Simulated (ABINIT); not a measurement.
# MgS: electron bands

MgS (space group F4̄3m, No. 216), a = 5.666 Å. The plot shows bands computed with LDA in ABINIT (a plane-wave cutoff of 1034 eV). Dots are the computed points. Zero is the top of the valence band.

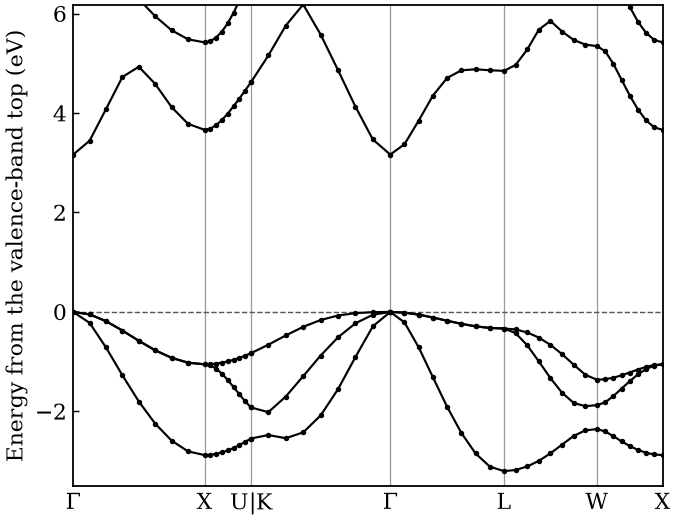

**Where on the path does the valence band peak?** At Γ.

**Where is the bottom of the conduction band?** At Γ.

**Is the gap on this path direct, and how large is it?** Direct, 3.17 eV.

Gaps from LDA tend to fall short of measured ones, often by a third or more. This is not the usual form of MgS, which has the space group Fm3̄m.

Wall times in the study that this comes from, which may hold more runs than are used here (ABINIT, LDA, MgS, 2 atoms, cutoff 38 Ha), all on 4 MPI ranks of Intel Xeon Platinum 8488C (Sapphire Rapids), shared host:

| run | k-mesh | wall time |
| --- | --- | --- |
| SCF | 6×6×6 | 7.7 s |
| bands | – | 10 s |

Each time is that of one step. Some steps read the files of earlier runs, which need not all be listed here.
